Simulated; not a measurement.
# Relaxation around Na on the W site in Na₂WO₄

Na on the W site in Na₂WO₄, a crystal with space group Fd3̄m: charge state −4, in a supercell of 56 atoms whose total spin moment was set to 1 μB. The atoms were relaxed with PBEsol.

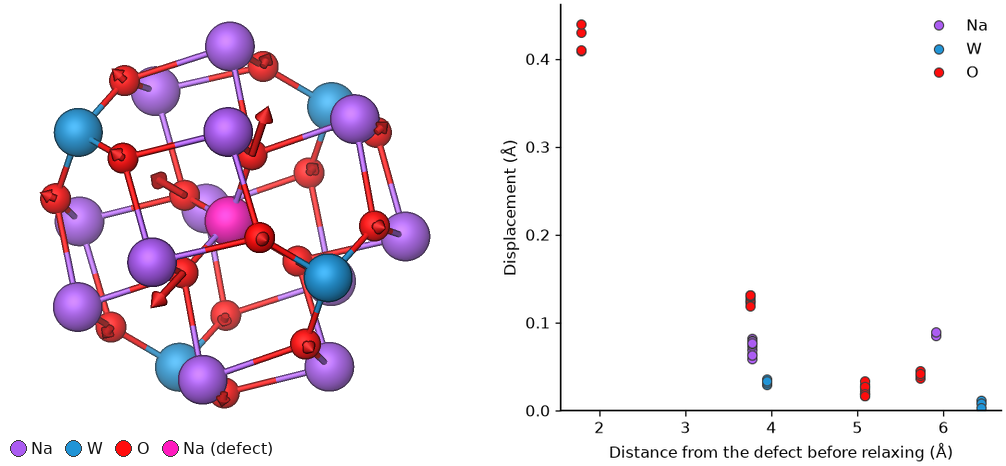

Left: the surroundings of the defect before relaxing, with arrows 3 times as long as the displacements. Right: how far each other atom moves.

The nearest neighbours of the Na atom are four O. Their distance from it grows from 1.79 to 2.21 Å on average. The largest displacement of another atom is 0.44 Å; beyond 4.6 Å, half the shortest distance between a defect and its periodic image, no atom moves by more than 0.09 Å.

Run time: 6.1 min on 4 threads of Arm Neoverse V1, shared host (relaxation of atoms, PBEsol, spin-polarised, Na17W7O32, 56 atoms, charge -4, k-mesh 1×1×1, cutoff 420 eV).
